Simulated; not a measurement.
# Ta on the Al site in AlN: how the atoms around it move

Ta on the Al site in AlN, a crystal with space group P6₃mc: charge state +1, in a supercell of 72 atoms whose total spin moment was set to 1 μB. The atoms were relaxed with r²SCAN.

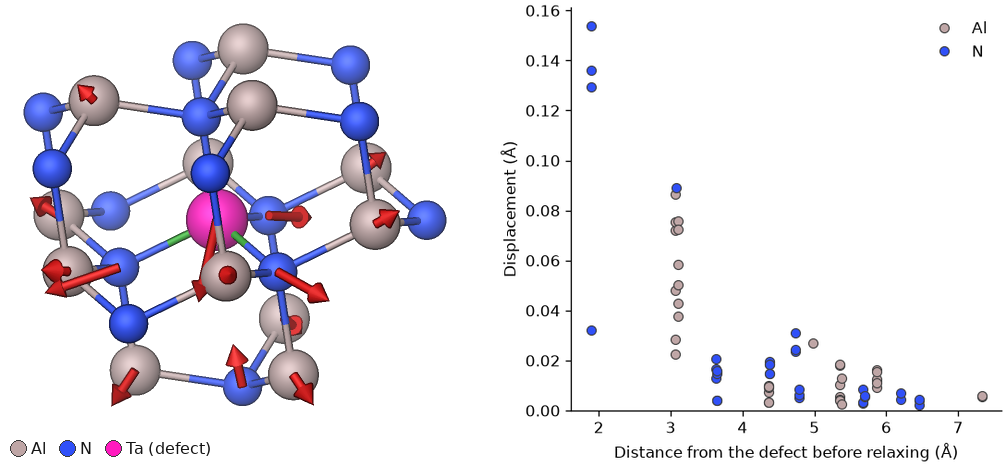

Left: the surroundings of the defect before relaxing, with arrows 9 times as long as the displacements. Right: how far each other atom moves.

The nearest neighbours of the Ta atom are four N. Their distance from it grows from 1.89 to 2.01 Å on average. They don't all do so alike: afterwards they lie between 1.94 and 2.08 Å away. Ta itself leaves the site's centre by 0.17 Å. The largest displacement of another atom is 0.15 Å; beyond 4.7 Å, half the shortest distance between a defect and its periodic image, no atom moves by more than 0.04 Å.

Cost of the run (relaxation of atoms, r2SCAN, spin-polarised, TaAl35N36, 72 atoms, charge +1, k-mesh 1×1×1, cutoff 500 eV): 4.7 min of wall time on 4 threads of Arm Neoverse V2, shared host.
